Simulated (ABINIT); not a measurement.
# Phonon dispersion of W by PBEsol and PBE

Tungsten (W, space group Im3̄m, No. 229). Each set was computed in ABINIT at the lattice constants that its functional gives at zero pressure. Both runs share their settings: phonons by linear response on a 4 × 4 × 4 mesh of wavevectors (a plane-wave cutoff of 844 eV and 12 × 12 × 12 k-points).

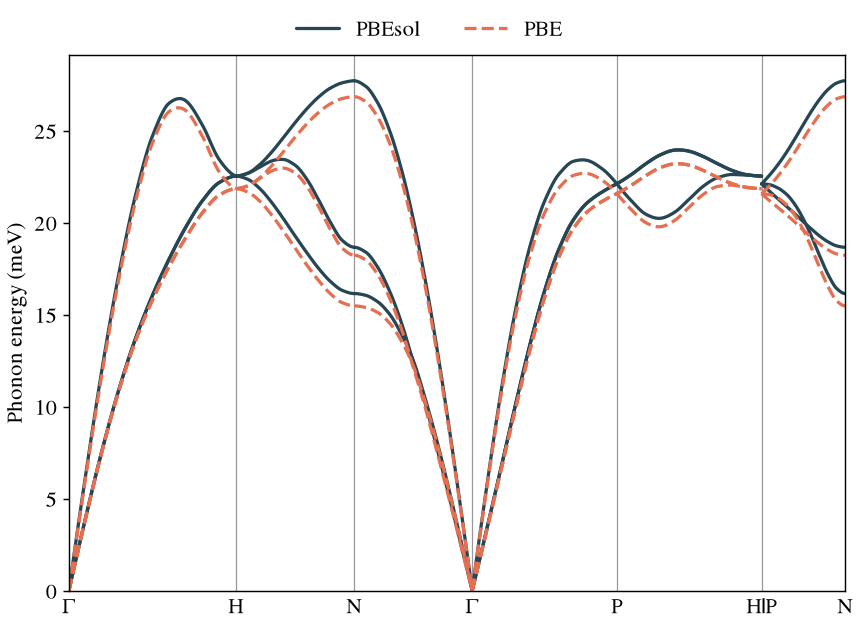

| functional | lattice constants | highest frequency on the path |
| --- | --- | --- |
| PBEsol | a = 3.155 Å | 27.7 meV |
| PBE | a = 3.184 Å | 26.8 meV |

The larger the cell, the lower the top of the spectrum: from PBEsol to PBE the volume grows by 2.8 % and the highest frequency falls by 3.1 %. At H the lowest branch lies at 22.5 meV (PBEsol) and 21.8 meV (PBE).

Measured cost of this study's runs, whether or not they are used above (ABINIT, W, 1 atom, k-mesh 12×12×12, cutoff 31 Ha), on shared hosts:

| run | level | q-mesh | hardware | wall time |
| --- | --- | --- | --- | --- |
| single point | PBEsol | – | 8 MPI ranks of Arm Neoverse V1 | 5.5 s |
| phonons by linear response | PBEsol | 4×4×4 | 8 MPI ranks of Arm Neoverse V1 | 13 min |
| phonon dispersion | PBEsol | 4×4×4 | 1 thread of Arm Neoverse V1 | 0.52 s |
| single point | PBE | – | 4 MPI ranks of Intel Xeon Platinum 8375C at 2.90GHz (Ice Lake) | 8.8 s |
| phonons by linear response | PBE | 4×4×4 | 4 MPI ranks of Intel Xeon Platinum 8375C at 2.90GHz (Ice Lake) | 23 min |
| phonon dispersion | PBE | 4×4×4 | 1 thread of Intel Xeon Platinum 8375C at 2.90GHz (Ice Lake) | 0.67 s |

Each time is that of one step. Some steps read the files of earlier runs, which need not all be listed here.
